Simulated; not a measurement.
## Charge state −1 of H_O in TiO2 (Pbcn)

Aim: the structure, spin and electronic states of H_O in TiO2 (Pbcn) with charge −1. The model is a cell of 96 host atoms with 1 O taken out and 1 H put in.

Program: an electronic-structure code. Level of theory: plane-wave PAW DFT, r2SCAN and PBEsol; relaxation and single points of a defect supercell at fixed charge in a uniform background. Results are calculated unless marked as measured.

## 1. The structure

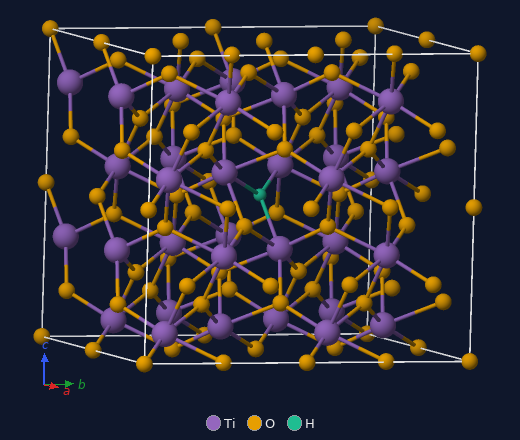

Start, viewed slightly off an axis; titanium purple, oxygen orange, hydrogen teal. Bonds to atoms that aren't drawn are left out. Some periodic images of atoms are drawn too.

The cell holds 96 atoms: 32 Ti, 63 O and 1 H. Cell: a = 9.092 Å, b = 11.028 Å, c = 9.789 Å, α = 90.0°, β = 90.0°, γ = 90.0°. It derives from TiO2 (space group Pbcn). Nearest the centre at fractional (0.386, 0.559, 0.540): H47 at 0.00 Å, Ti39 at 1.87 Å, Ti76 at 1.95 Å, Ti62 at 2.10 Å, O54 at 2.58 Å, O94 at 2.66 Å, O17 at 2.76 Å, O41 at 2.76 Å. The cell carries charge −1.

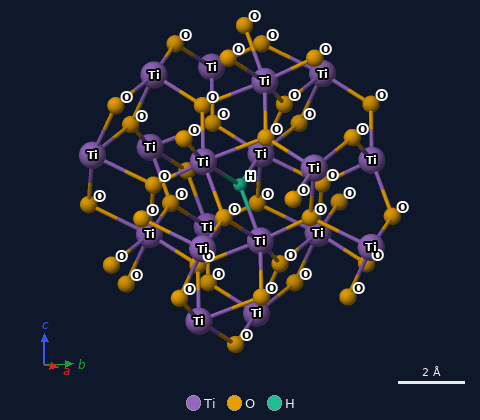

The atoms within 5 Å of the centre.

The host's dielectric constants go in as inputs: (8.12, 6.56, 7.66) for the electrons alone, (96.87, 32.60, 88.33) with the ions, computed on the host (DFPT, PBEsol, on the r2SCAN cell), and a cell off the functional's own equilibrium shifts the ionic part.

The cell's shortest repeat is 9.1 Å.

## 2. Relaxation, r2SCAN

Each atom starts 0.05 Å or so off its site in a random direction. Forces are taken at one point at (¼, ¼, ¼). The cell holds 1 electron more than the neutral one, with a uniform background that keeps it neutral on the whole.

Contents of qm1.relax/input.yaml:

```yaml
crystal:
  lattice:
    - [9.09219236, 0.0, 0.0]
    - [0.0, 11.02767219, 0.0]
    - [0.0, 0.0, 9.78926936]
  atoms:
    - { symbol: Ti, position: [0.25, 0.33790918, 0.375] }
    - { symbol: Ti, position: [0.0, 0.41209082, 0.125] }
[... 3 atom lines left out ...]
    - { symbol: O, position: [0.11443544, 0.44091944, 0.45958336] }
    - { symbol: O, position: [0.38556456, 0.44091944, 0.29041664] }
[... 1 atom line left out ...]
    - { symbol: O, position: [0.36443544, 0.19091944, 0.29041664] }
[... 2 atom lines left out ...]
    - { symbol: O, position: [0.13556456, 0.19091944, 0.45958336] }
    - { symbol: Ti, position: [0.25, 0.33790918, 0.875] }
    - { symbol: Ti, position: [0.0, 0.41209082, 0.625] }
    - { symbol: Ti, position: [0.25, 0.16209082, 0.625] }
[... 1 atom line left out ...]
    - { symbol: O, position: [0.36443544, 0.30908056, 0.54041664] }
[... 1 atom line left out ...]
    - { symbol: O, position: [0.38556456, 0.44091944, 0.79041664] }
    - { symbol: O, position: [0.13556456, 0.30908056, 0.70958336] }
    - { symbol: O, position: [0.36443544, 0.19091944, 0.79041664] }
[... 3 atom lines left out ...]
    - { symbol: Ti, position: [0.25, 0.83790918, 0.375] }
[... 1 atom line left out ...]
    - { symbol: Ti, position: [0.25, 0.66209082, 0.125] }
    - { symbol: Ti, position: [0.0, 0.58790918, 0.375] }
[... 4 atom lines left out ...]
    - { symbol: O, position: [0.36443544, 0.69091944, 0.29041664] }
    - { symbol: O, position: [0.11443544, 0.55908056, 0.20958336] }
[... 1 atom line left out ...]
    - { symbol: O, position: [0.13556456, 0.69091944, 0.45958336] }
    - { symbol: Ti, position: [0.25, 0.83790918, 0.875] }
[... 1 atom line left out ...]
    - { symbol: Ti, position: [0.25, 0.66209082, 0.625] }
    - { symbol: Ti, position: [0.0, 0.58790918, 0.875] }
    - { symbol: O, position: [0.36443544, 0.80908056, 0.54041664] }
[... 2 atom lines left out ...]
    - { symbol: O, position: [0.13556456, 0.80908056, 0.70958336] }
    - { symbol: O, position: [0.36443544, 0.69091944, 0.79041664] }
    - { symbol: O, position: [0.11443544, 0.55908056, 0.70958336] }
    - { symbol: H, position: [0.38556456, 0.55908056, 0.54041664] }
[... 1 atom line left out ...]
    - { symbol: Ti, position: [0.75, 0.33790918, 0.375] }
    - { symbol: Ti, position: [0.5, 0.41209082, 0.125] }
[... 3 atom lines left out ...]
    - { symbol: O, position: [0.61443544, 0.44091944, 0.45958336] }
[... 1 atom line left out ...]
    - { symbol: O, position: [0.63556456, 0.30908056, 0.20958336] }
[... 3 atom lines left out ...]
    - { symbol: O, position: [0.63556456, 0.19091944, 0.45958336] }
[... 1 atom line left out ...]
    - { symbol: Ti, position: [0.5, 0.41209082, 0.625] }
[... 3 atom lines left out ...]
    - { symbol: O, position: [0.61443544, 0.44091944, 0.95958336] }
[... 1 atom line left out ...]
    - { symbol: O, position: [0.63556456, 0.30908056, 0.70958336] }
[... 4 atom lines left out ...]
    - { symbol: Ti, position: [0.75, 0.83790918, 0.375] }
[... 2 atom lines left out ...]
    - { symbol: Ti, position: [0.5, 0.58790918, 0.375] }
[... 1 atom line left out ...]
    - { symbol: O, position: [0.61443544, 0.94091944, 0.45958336] }
[... 3 atom lines left out ...]
    - { symbol: O, position: [0.61443544, 0.55908056, 0.20958336] }
[... 1 atom line left out ...]
    - { symbol: O, position: [0.63556456, 0.69091944, 0.45958336] }
[... 1 atom line left out ...]
    - { symbol: Ti, position: [0.5, 0.91209082, 0.625] }
    - { symbol: Ti, position: [0.75, 0.66209082, 0.625] }
    - { symbol: Ti, position: [0.5, 0.58790918, 0.875] }
[... 3 atom lines left out ...]
    - { symbol: O, position: [0.63556456, 0.80908056, 0.70958336] }
[... 1 atom line left out ...]
    - { symbol: O, position: [0.61443544, 0.55908056, 0.70958336] }
    - { symbol: O, position: [0.88556456, 0.55908056, 0.54041664] }
    - { symbol: O, position: [0.63556456, 0.69091944, 0.95958336] }
  host:
    repeats: [2, 2, 2]
    atoms:
      - { symbol: Ti, position: [0.5, 0.67581836, 0.75] }
      - { symbol: Ti, position: [0.0, 0.82418164, 0.25] }
      # ... 10 more atoms of the perfect host
total_charge: -1
basis:
  ecutwfc: 500
  xc_grid: 2
hamiltonian:
  xc: r2scan
  pseudopotentials: { kind: paw, paw: { folder: soft_1 } }
kpoints:
  mp_grid: { grid: [1, 1, 1], shift: [0.25, 0.25, 0.25] }
scf:
  occupations: { method: fixed }
  max_iter: 80
output:
  forces: true
  charged_corrections:
    epsilon: [8.12, 6.56, 7.66]
    static_epsilon: [96.87, 32.6, 88.33]
    defect_position: [0.385565, 0.559081, 0.540417]
relax:
  f_tol: 0.02
  max_steps: 80
  random_displacement: { amplitude: 0.05, seed: 6197 }
checkpoint:
  write: "../qm1.relax.run"
  compress: false
  write_wavefunctions: true
  write_every: 100000
```

Command:

```sh
> dft run input.yaml --threads 4 --pin off --max-ram 15073MiB --backend cpu --events-out ev --progress --plain --runs-dir out
```

Numbers of over 12 decimals in the logs are rounded to 6 here.

The program printed:

```text
[... repeated set-up lines and file paths are left out, and long positions are rounded to six places ...]
Engine: dft, aarch64-unknown-linux-gnu
Pseudopotentials: kind: paw
Pseudopotential: Ti, paw, valence charge 12, recommended cutoff 500 eV (meta_gga), soft_1/Ti.paw
Pseudopotential: O, paw, valence charge 6, recommended cutoff 500 eV (meta_gga), soft_1/O.paw
Pseudopotential: H, paw, valence charge 1, recommended cutoff 500 eV (meta_gga), soft_1/H.paw
Functional definition: r2SCAN
  parameter k0 = 0.174
  parameter k1 = 0.065
  parameter a1 = 4.9479
  exchange = r2scan_x(k0 = k0, k1 = k1, a1 = a1)
  correlation = r2scan_c
Crystal: 96 atoms, lattice volume = 981.528 Å³
Basis set: ecut = 500 eV, 24899 PW (Γ), exchange–correlation on 144×162×144 points (8 copies of the dense FFT grid, shifted against one another)
Bands: 478, of which v1, the nominal top of the filled ones, is band 382 counted from 1 (381 counted from 0)
Symmetry: 1 space group operations
k-points: 1
Non-local potential: Ti, projectors of the file, l = 0: 3, l = 1: 2, l = 2: 3, l = 3: 1
Non-local potential: O, projectors of the file, l = 0: 2, l = 1: 2, l = 2: 1
Non-local potential: H, projectors of the file, l = 0: 2, l = 1: 1
PAW form: soft (Blöchl's): semilocal exchange-correlation on the pseudo side does not see the compensation charge
PAW frozen core: Ti, regenerated for the run's functional (the file was generated under x = pbe(κ = 0.804, μ = 0.219515), c = pbe(β = 0.066725))
PAW frozen core: O, regenerated for the run's functional (the file was generated under x = pbe(κ = 0.804, μ = 0.219515), c = pbe(β = 0.066725))
PAW one-centre angular grid: Ti, 590 points (default); XC on 160 Gauss nodes
PAW one-centre angular grid: O, 302 points (default); XC on 160 Gauss nodes
PAW one-centre angular grid: H, 302 points (default); XC on 160 Gauss nodes
Initial density: superposition of atomic densities (chi_scale 0.1, normalization cell, long waves kept (reshape's long-wave potential 0.30 eV rms))
Initial wavefunctions: pseudopotential atomic-orbital guess
Functional: x = r2scan, c = r2scan; τ floored in thin density (d = 2e-4 eV/Å³)
SCF iter   1: F=—  HF=-116111.493839 eV  |F-HF|=—  |Δ(HF+E_count)|=         —  Δρ=8.11e-2  dr2=7.41e1  dr2_τ=1.06e1  ethr=3.10e-3  ⟨swp⟩=4.0  Hψ=1293  notcnv=0  defer=92
preconditioner: auto → Resta (q_TF=auto, 2.617 Å⁻¹)  ε∞=7.1  [insulator: Δε(μ)=0.169 eV  Ē_g=10.806 eV  n_scr=286 (ndim 8)  ℏωp=26.7 eV  f_vac=0.000  ε∞_Penn≈7.1]
SCF iter   2: F=—  HF=-116112.799887 eV  |F-HF|=—  |Δ(HF+E_count)|=    1.31e0  Δρ=4.75e-2  dr2=1.94e1  dr2_τ=2.96e0  ethr=3.10e-3  ⟨swp⟩=3.0  Hψ=881  notcnv=0  defer=88
SCF iter   3: F=—  HF=-116113.171621 eV  |F-HF|=—  |Δ(HF+E_count)|=   3.72e-1  Δρ=2.94e-2  dr2=1.09e1  dr2_τ=4.67e-1  ethr=2.54e-3  ⟨swp⟩=3.0  Hψ=1301  notcnv=0  defer=89
SCF iter   4: F=—  HF=-116114.387603 eV  |F-HF|=—  |Δ(HF+E_count)|=    1.22e0  Δρ=2.52e-2  dr2=9.24e0  dr2_τ=4.60e-1  ethr=1.43e-3  ⟨swp⟩=3.0  Hψ=1271  notcnv=0  defer=84
SCF iter   5: F=—  HF=-116113.788364 eV  |F-HF|=—  |Δ(HF+E_count)|=   5.99e-1  Δρ=1.72e-2  dr2=6.56e0  dr2_τ=1.59e-1  ethr=1.21e-3  ⟨swp⟩=3.0  Hψ=1286  notcnv=0  defer=84
SCF iter   6: F=—  HF=-116113.461903 eV  |F-HF|=—  |Δ(HF+E_count)|=   3.26e-1  Δρ=1.09e-2  dr2=2.04e0  dr2_τ=6.54e-2  ethr=8.59e-4  ⟨swp⟩=3.0  Hψ=942  notcnv=0  defer=81
SCF iter   7: F=—  HF=-116113.481093 eV  |F-HF|=—  |Δ(HF+E_count)|=   1.92e-2  Δρ=1.19e-2  dr2=2.69e0  dr2_τ=8.95e-2  ethr=2.67e-4  ⟨swp⟩=4.0  Hψ=789  notcnv=0  defer=93
SCF iter   8: F=—  HF=-116113.443575 eV  |F-HF|=—  |Δ(HF+E_count)|=   3.75e-2  Δρ=1.27e-2  dr2=3.20e0  dr2_τ=8.81e-2  ethr=2.67e-4  ⟨swp⟩=2.0  Hψ=528  notcnv=0  defer=81
SCF iter   9: F=—  HF=-116113.365134 eV  |F-HF|=—  |Δ(HF+E_count)|=   7.84e-2  Δρ=6.11e-3  dr2=6.21e-1  dr2_τ=1.91e-2  ethr=2.67e-4  ⟨swp⟩=3.0  Hψ=1294  notcnv=0  defer=79
SCF iter  10: F=—  HF=-116113.345039 eV  |F-HF|=—  |Δ(HF+E_count)|=   2.01e-2  Δρ=5.57e-3  dr2=5.66e-1  dr2_τ=1.41e-2  ethr=8.13e-5  ⟨swp⟩=3.0  Hψ=406  notcnv=0  defer=94
SCF iter  11: F=—  HF=-116113.331754 eV  |F-HF|=—  |Δ(HF+E_count)|=   1.33e-2  Δρ=3.96e-3  dr2=3.03e-1  dr2_τ=7.35e-3  ethr=7.41e-5  ⟨swp⟩=3.0  Hψ=404  notcnv=0  defer=94
SCF iter  12: F=—  HF=-116113.328034 eV  |F-HF|=—  |Δ(HF+E_count)|=   3.72e-3  Δρ=2.90e-3  dr2=1.65e-1  dr2_τ=4.52e-3  ethr=3.96e-5  ⟨swp⟩=3.0  Hψ=404  notcnv=0  defer=94
SCF iter  13: F=—  HF=-116113.324738 eV  |F-HF|=—  |Δ(HF+E_count)|=   3.30e-3  Δρ=1.92e-3  dr2=6.91e-2  dr2_τ=1.01e-3  ethr=2.16e-5  ⟨swp⟩=3.0  Hψ=404  notcnv=0  defer=94
SCF iter  14: F=—  HF=-116113.324978 eV  |F-HF|=—  |Δ(HF+E_count)|=   2.40e-4  Δρ=1.92e-3  dr2=7.49e-2  dr2_τ=2.27e-3  ethr=9.04e-6  ⟨swp⟩=3.0  Hψ=404  notcnv=0  defer=94
SCF iter  15: F=—  HF=-116113.323670 eV  |F-HF|=—  |Δ(HF+E_count)|=   1.31e-3  Δρ=5.05e-4  dr2=3.67e-3  dr2_τ=2.02e-4  ethr=9.04e-6  ⟨swp⟩=2.0  Hψ=512  notcnv=0  defer=94
SCF iter  16: F=—  HF=-116113.325392 eV  |F-HF|=—  |Δ(HF+E_count)|=   1.72e-3  Δρ=2.18e-4  dr2=5.81e-4  dr2_τ=4.20e-5  ethr=4.81e-7  ⟨swp⟩=2.0  Hψ=400  notcnv=0  defer=82
SCF iter  17: F=—  HF=-116113.325400 eV  |F-HF|=—  |Δ(HF+E_count)|=   8.02e-6  Δρ=1.31e-4  dr2=2.42e-4  dr2_τ=1.70e-5  ethr=7.60e-8  ⟨swp⟩=3.0  Hψ=755  notcnv=0  defer=82
SCF iter  18: F=—  HF=-116113.325403 eV  |F-HF|=—  |Δ(HF+E_count)|=   3.32e-6  Δρ=7.39e-5  dr2=5.98e-5  dr2_τ=4.45e-6  ethr=3.17e-8  ⟨swp⟩=2.0  Hψ=400  notcnv=0  defer=82
SCF iter  19: F=—  HF=-116113.325408 eV  |F-HF|=—  |Δ(HF+E_count)|=   4.66e-6  Δρ=6.40e-5  dr2=5.81e-5  dr2_τ=2.85e-6  ethr=7.82e-9  ⟨swp⟩=2.0  Hψ=590  notcnv=0  defer=82
SCF iter  20: F=—  HF=-116113.325409 eV  |F-HF|=—  |Δ(HF+E_count)|=   1.32e-6  Δρ=6.93e-5  dr2=9.60e-5  dr2_τ=2.57e-6  ethr=7.61e-9  ⟨swp⟩=2.0  Hψ=400  notcnv=0  defer=82
SCF iter  21: F=-116113.325405 eV  HF=-116113.325409 eV  |F-HF|=3.47e-6  |Δ(HF+E_count)|=   2.51e-7  Δρ=1.76e-5  dr2=5.33e-6  dr2_τ=3.52e-7  ethr=1.31e-9  ⟨swp⟩=2.0  Hψ=1261  notcnv=0
SCF 1 converged in 21 iterations: F = -116113.325405 eV  dr2 = 5.33e-6
  greatest PAW one-centre occupation: 1.000 electrons in one spin orbital (limit 2), on the Ti atom at site 60 (counted from 0), in its partial waves of l = 1
relax step   1: F+E_penalty+E_count = -116113.32540538 eV  Δ(F+E_penalty+E_count) = +0.000e0 eV  max|allowed force component| = 1.630e0 eV/Å  Δτ_max = 0.0000 Å  (21 SCF iters, dr2 threshold 1.00e-5 eV, accepted)
[... the SCF cycles and remarks between the steps are left out from here to the last step ...]
[...]
relax step   5: F+E_penalty+E_count = -116115.33024742 eV  Δ(F+E_penalty+E_count) = -2.680e-2 eV  max|allowed force component| = 7.726e-2 eV/Å  Δτ_max = 0.0233 Å  (7 SCF iters, dr2 threshold 1.96e-5 eV, accepted)
relax step   6: F+E_penalty+E_count = -116115.33185908 eV  Δ(F+E_penalty+E_count) = -1.612e-3 eV  max|allowed force component| = 7.364e-2 eV/Å  Δτ_max = 0.0228 Å  (11 SCF iters, dr2 threshold 4.84e-7 eV, accepted)
relax step   7: F+E_penalty+E_count = -116115.33761901 eV  Δ(F+E_penalty+E_count) = -5.760e-3 eV  max|allowed force component| = 3.580e-2 eV/Å  Δτ_max = 0.0318 Å  (9 SCF iters, dr2 threshold 4.40e-7 eV, accepted)
relax step   8: F+E_penalty+E_count = -116115.33798765 eV  Δ(F+E_penalty+E_count) = -3.686e-4 eV  max|allowed force component| = 3.583e-2 eV/Å  Δτ_max = 0.0328 Å  (10 SCF iters, accepted)
SCF iter   1: F=—  HF=-116115.336450 eV  |F-HF|=—  |Δ(HF+E_count)|=         —  Δρ=2.79e-4  dr2=6.56e-4  dr2_τ=2.04e-3  ethr=7.31e-7  ⟨swp⟩=4.0  Hψ=897  notcnv=0  defer=94
SCF iter   2: F=—  HF=-116115.336955 eV  |F-HF|=—  |Δ(HF+E_count)|=   5.05e-4  Δρ=1.78e-4  dr2=3.23e-4  dr2_τ=1.07e-5  ethr=8.59e-8  ⟨swp⟩=2.0  Hψ=882  notcnv=0  defer=74
SCF iter   3: F=—  HF=-116115.336952 eV  |F-HF|=—  |Δ(HF+E_count)|=   3.74e-6  Δρ=1.88e-4  dr2=6.66e-4  dr2_τ=2.14e-5  ethr=4.23e-8  ⟨swp⟩=3.0  Hψ=756  notcnv=0  defer=74
SCF iter   4: F=—  HF=-116115.336947 eV  |F-HF|=—  |Δ(HF+E_count)|=   4.32e-6  Δρ=6.22e-5  dr2=7.63e-5  dr2_τ=3.48e-6  ethr=4.23e-8  ⟨swp⟩=3.0  Hψ=756  notcnv=0  defer=74
SCF iter   5: F=—  HF=-116115.338656 eV  |F-HF|=—  |Δ(HF+E_count)|=   1.71e-3  Δρ=2.75e-5  dr2=1.25e-5  dr2_τ=6.00e-7  ethr=9.98e-9  ⟨swp⟩=2.0  Hψ=536  notcnv=0  defer=74
SCF iter   6: F=—  HF=-116115.338655 eV  |F-HF|=—  |Δ(HF+E_count)|=   3.97e-8  Δρ=1.70e-5  dr2=3.46e-6  dr2_τ=1.76e-7  ethr=1.63e-9  ⟨swp⟩=3.0  Hψ=596  notcnv=0  defer=74
SCF iter   7: F=—  HF=-116115.338656 eV  |F-HF|=—  |Δ(HF+E_count)|=   3.85e-7  Δρ=1.10e-5  dr2=1.68e-6  dr2_τ=9.22e-8  ethr=4.52e-10  ⟨swp⟩=3.0  Hψ=758  notcnv=0  defer=74
SCF iter   8: F=—  HF=-116115.338656 eV  |F-HF|=—  |Δ(HF+E_count)|=   7.79e-8  Δρ=4.93e-6  dr2=3.13e-7  dr2_τ=2.11e-8  ethr=2.20e-10  ⟨swp⟩=3.0  Hψ=758  notcnv=0  defer=74
SCF iter   9: F=-116115.338656 eV  HF=-116115.338656 eV  |F-HF|=1.22e-9  |Δ(HF+E_count)|=   8.21e-9  Δρ=2.16e-6  dr2=4.28e-8  dr2_τ=2.66e-9  ethr=1.31e-11  ⟨swp⟩=4.0  Hψ=1449  notcnv=0
SCF 9 converged in 9 iterations: F = -116115.338656 eV  dr2 = 4.28e-8
relax step   9: F+E_penalty+E_count = -116115.33865595 eV  Δ(F+E_penalty+E_count) = -6.683e-4 eV  max|allowed force component| = 1.489e-2 eV/Å  Δτ_max = 0.0151 Å  (9 SCF iters, accepted)
NSCF: frozen V_eff on 1 k-points
the band table was solved once a step of the walk had ended and its energy, with any forces and stress, was formed, with the checks that follow a solve (1765 applications of the Hamiltonian). They found nothing against the state; [...]
iter 1 solved again at ethr=5.64e-12 eV; its pass at ethr=3.10e-3 eV (dr2=4.31e-8 eV) is discarded
SCF iter   1: F=—  HF=-116115.338656 eV  |F-HF|=—  |Δ(HF+E_count)|=         —  Δρ=2.16e-6  dr2=4.29e-8  dr2_τ=2.66e-9  ethr=5.64e-12  ⟨swp⟩=3.0  Hψ=1698  notcnv=0
SCF iter   2: F=-116115.338656 eV  HF=-116115.338656 eV  |F-HF|=1.16e-9  |Δ(HF+E_count)|=   7.92e-9  Δρ=1.40e-6  dr2=2.24e-8  dr2_τ=9.99e-10  ethr=5.61e-12  ⟨swp⟩=4.0  Hψ=1056  notcnv=0
SCF 10 converged in 2 iterations: F = -116115.338656 eV  dr2 = 2.24e-8
NSCF: frozen V_eff on 1 k-points
the band table was solved once a step of the walk had ended and its energy, with any forces and stress, was formed, with the checks that follow a solve (1308 applications of the Hamiltonian). They found nothing against the state; [...]
SCF converged after 2 iterations
Free energy (F): -116115.338656 eV
Harris-Foulkes:  -116115.338656 eV  (|F-HF|=1.16e-9)
Internal energy: -116115.338656 eV  (E = F + TS)
E sigma→0 (E₀):  -116115.338656 eV
Fermi energy:    11.644068 eV
--- Per-component energies (eV) ---
  E_band       = -6850.443043
  E_kinetic    = 19670.975456
  E_local      = -49731.677481  (includes V_loc(G=0)·N_el)
  E_nonlocal   = 5052.621474
  E_hartree    = 18764.856077
  E_xc         = -8136.688206
  E_vxc        = -11690.421613  (∫ρ·V_xc dr)
  E_paw        = -43915.004664  (= ΣΔE_a)
  E_vpaw       = -8428.829565  (= ΣTr[D̂ρ^β])
  E_aug_tail   = 0.016292  (compensation charges beyond the density's cutoff)
  E_vtau       = 747.161096  (kinetic-family band-sum trace: ∫τ·v_τ [+ j·A + Jᵃ·Aᵃ] dr)
  E_ewald      = -57810.314709
  E_core_change = -10.122895  (= ΣΔE_core)
  E_smearing   = -0.000000  (= −TS)
  E_closure    = -0.000000  (closes the sum)
  E_deformation_potential = -19.075989  (in the stress; not in F)
  Σ components = -116115.338656   (vs F -116115.338656, Δ=0.00e0)
--- Forces (eV/Å), atoms counted from 1 ---
  atom   1  Ti    -0.00117847     0.00296852    -0.00226865
  atom   2  Ti    -0.00343632    -0.00738289    -0.00651472
  [... 4 atoms left out ...]
  atom   7  O      0.00217591     0.00021732     0.00248433
  [... 9 atoms left out ...]
  atom  17  O      0.00188430    -0.00132677     0.00119232
  [... 1 atom left out ...]
  atom  19  O     -0.00216156    -0.00003453     0.00042721
  [... 19 atoms left out ...]
  atom  39  Ti    -0.00461010     0.00394975    -0.01221422
  [... 1 atom left out ...]
  atom  41  O      0.00015121    -0.00030926     0.00338089
  [... 5 atoms left out ...]
  atom  47  H      0.00255377    -0.00037992     0.00578743
  [... 6 atoms left out ...]
  atom  54  O     -0.00124743    -0.00044896     0.00263157
  [... 7 atoms left out ...]
  atom  62  Ti    -0.00051220     0.00304610    -0.00541473
  [... 13 atoms left out ...]
  atom  76  Ti    -0.00115494     0.00283540    -0.01478671
  [... 17 atoms left out ...]
  atom  94  O      0.00044126    -0.00030041     0.00266542
  [... 2 atoms left out ...]
  max |Σ_I F_I| component: 5.71e-3 eV/Å
--- Charged-cell corrections in eV (Makov–Payne, q = -1.000 e, ε = [96.870, 32.600, 88.330]) ---
  F (periodic)     = -116115.338656  (uncorrected; the corrections below are reported, never added to it)
  E_corr1          = +0.025420  (monopole, q²α_M/2ε̄L, of the cell on which ε is isotropic)
  F Makov-Payne    = -116115.313236  (F + E_corr1; no measured alignment; for a localised charge, not one spread in a band: unchecked)
  no potential alignment in this run, which stands beside a crystal: run the host's input off dft write-host-input, and read the two finished runs by dft place-levels (neither reads a slab, a wire or a sheet, whose cell leaves a vacuum)
--- Band table (eV) ---
  k-point 0: bands = ["-50.0198", "-50.0154", "-50.0112", "-49.9998", [... 470 left out ...] "13.5634", "13.6476", "13.6652", "14.0548"]
--- Relaxed structure (9 steps of the walk, 9 accepted, 0 SCFs on fresh bases) ---
  F+E_penalty+E_count = -116115.33865595 eV   max|allowed force component| = 1.489e-2 eV/Å
  atoms:
    - { symbol: Ti, position: [0.251832, 0.337569, 0.376729] }
    - { symbol: Ti, position: [0.001334, 0.411977, 0.126963] }
    [... 4 atoms left out ...]
    - { symbol: O, position: [0.384589, 0.441763, 0.290434] }
    [... 9 atoms left out ...]
    - { symbol: O, position: [0.364559, 0.311859, 0.541924] }
    [... 1 atom left out ...]
    - { symbol: O, position: [0.383975, 0.442053, 0.788565] }
    [... 19 atoms left out ...]
    - { symbol: Ti, position: [0.236890, 0.675278, 0.632939] }
    [... 1 atom left out ...]
    - { symbol: O, position: [0.365630, 0.807005, 0.540153] }
    [... 5 atoms left out ...]
    - { symbol: H, position: [0.386199, 0.562306, 0.541703] }
    [... 6 atoms left out ...]
    - { symbol: O, position: [0.612228, 0.442281, 0.459300] }
    [... 7 atoms left out ...]
    - { symbol: Ti, position: [0.504089, 0.411125, 0.629382] }
    [... 13 atoms left out ...]
    - { symbol: Ti, position: [0.507210, 0.583301, 0.368693] }
    [... 17 atoms left out ...]
    - { symbol: O, position: [0.610345, 0.559017, 0.705854] }
    [... 2 atoms left out ...]
```

It took 8.3 min on 4 threads of Arm Neoverse V2, shared host; peak memory 3.7 GiB.

[end of part 1 of 2]

[Logs are printed without paths, hosts, clocks, repeated set-up lines and the standing remarks that a program may print on its own settings, such as how far it seeks lower states.]

[Hosts, paths, dates, database ids (printed as entryN), source tags and the programs' standing remarks are cut or masked in the printed files.]

[A defect's name tells the site on which it was built; relaxed atoms can leave that site.]

[For some hosts the program warned that the k-mesh of the response run may be too coarse for force constants and the static dielectric constant; such warnings are not shown here.]
